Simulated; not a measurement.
**Run report: C$_{2}$H$_{8}$O$_{2}$Sn, single-point calculation**

The run: single-point calculation of C$_{2}$H$_{8}$O$_{2}$Sn. Method and program: RKS r2SCAN50-d3bj/def2-TZVPP.

Some settings of this run were made unusual or wrong on purpose. The geometry comes from this level: PBE0-D4/def2-TZVP.

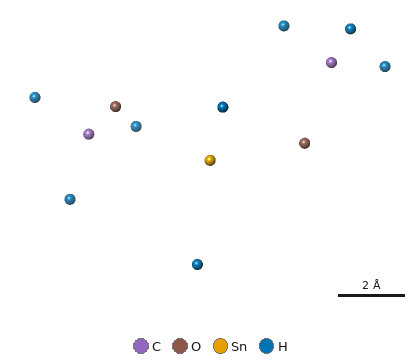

Fig. 1: The input geometry (stick view, seen at an oblique angle). Sticks are drawn by distance; a stretched bond gets none, so the picture shows separate pieces.

## Outcome

```tsv
quantity	value
outcome	converged
total energy	−12076.4019 eV
mean-field energy	−12076.3172 eV
dispersion energy	−0.0847 eV
SCF solution under orbital rotations	stable
hardware	4 threads of Intel Xeon, 15 GiB of memory available, shared host
wall time	40 s (CPU time 2.4 min)
peak memory	1 GiB
```

## What went wrong

The input was spoiled on purpose: the coordinates are scaled as if typed in the wrong unit. The program still converged, but the numbers can't be taken as results for the intended system. The program warns: the dispersion correction has no parameters fitted for this combination and takes those fitted for R2SCAN50 with other terms.

## The input
```yaml
crystal:
  periodic: [false, false, false]
  atoms:
    - {symbol: C, position_ang: [-2.448289, 0.850373, 3.168024]}
    - {symbol: O, position_ang: [-0.801770, 2.336160, 1.703562]}
    - {symbol: Sn, position_ang: [2.462866, 0.949059, 0.635566]}
    - {symbol: O, position_ang: [1.698033, -2.000952, -1.470405]}
    - {symbol: C, position_ang: [0.310349, -1.691964, -3.715886]}
    - {symbol: H, position_ang: [-3.063581, -0.862033, 2.172302]}
    - {symbol: H, position_ang: [-1.601352, 0.269226, 4.973394]}
    - {symbol: H, position_ang: [-4.127871, 1.976695, 3.596360]}
    - {symbol: H, position_ang: [3.776652, 3.292000, -1.126572]}
    - {symbol: H, position_ang: [4.055284, -0.266467, 3.146989]}
    - {symbol: H, position_ang: [0.118658, -3.542146, -4.617620]}
    - {symbol: H, position_ang: [1.254647, -0.427044, -5.065911]}
    - {symbol: H, position_ang: [-1.595075, -0.948291, -3.371270]}
basis:
  gaussian: {orbitals: def2-TZVPP}
hamiltonian: {xc: {name: r2SCAN50}, dispersion: d3bj}
scf: {lower_state_search: full}
```

Command:
```bash
dft run in.yaml --threads 4 --pin off --events-out ev --progress --plain --max-ram 11315MiB
```

## Log
```
Warning: the engine holds no damping parameters fitted to this dispersion correction and functional, so the run takes those fitted to r2scan50 beside the three-body term, which d3bj leaves out (hamiltonian.dispersion, under Limitations)
Functional definition: r2SCAN50
  name "r2SCAN50"
  cite "Bursch, Neugebauer, Ehlert & Grimme, J. Chem. Phys. 156, 134105 (2022) doi:10.1063/5.0086040"
  cite "Furness, Kaplan, Ning, Perdew & Sun, J. Phys. Chem. Lett. 11, 8208 (2020) doi:10.1021/acs.jpclett.0c02405"
  cite "Furness, Kaplan, Ning, Perdew & Sun, J. Phys. Chem. Lett. 11, 9248 (2020) doi:10.1021/acs.jpclett.0c03077"
  parent r2scan
  parameter a = 0.5
  parameter k0 = 0.174
  parameter k1 = 0.065
  parameter a1 = 4.9479
  exchange = (1 - a)*r2scan_x(k0 = k0, k1 = k1, a1 = a1) + a*exact_x
  correlation = r2scan_c
1752 factors; their error is unknown
mean field evaluation 1: about -12035.8402 eV, gradient 1.1e2 eV
mean field evaluation 2: about -11633.0077 eV, gradient 2.6e2 eV
mean field evaluation 4: about -11991.0251 eV, gradient 1.4e2 eV
mean field evaluation 8: about -12074.7922 eV, gradient 1.8e1 eV
mean field evaluation 16: about -12076.1134 eV, gradient 2.1e-1 eV
mean field evaluation 32: about -12076.3067 eV, gradient 1.8e-5 eV
mean field evaluation 64: about -12076.1030 eV, gradient 2.1e0 eV
mean field evaluation 96: about -12068.6311 eV, gradient 1.0e1 eV
mean field evaluation 128: about -12074.3728 eV, gradient 4.8e0 eV
mean field evaluation 160: about -12076.3172 eV, gradient 3.5e-6 eV
mean field -12076.31716884 eV, -443.7964703333 hartree, gradient 1.2e-5 eV, S^2 0.000000; 14 other end points of the search recorded, 0 dependent functions left out
reference -12076.31718404 eV, -443.7964708917 hartree; 29, 29 occupied and 257, 257 virtual orbitals, 1752 factors
Total energy: -12076.40186598 eV, -443.7995828955 hartree
```
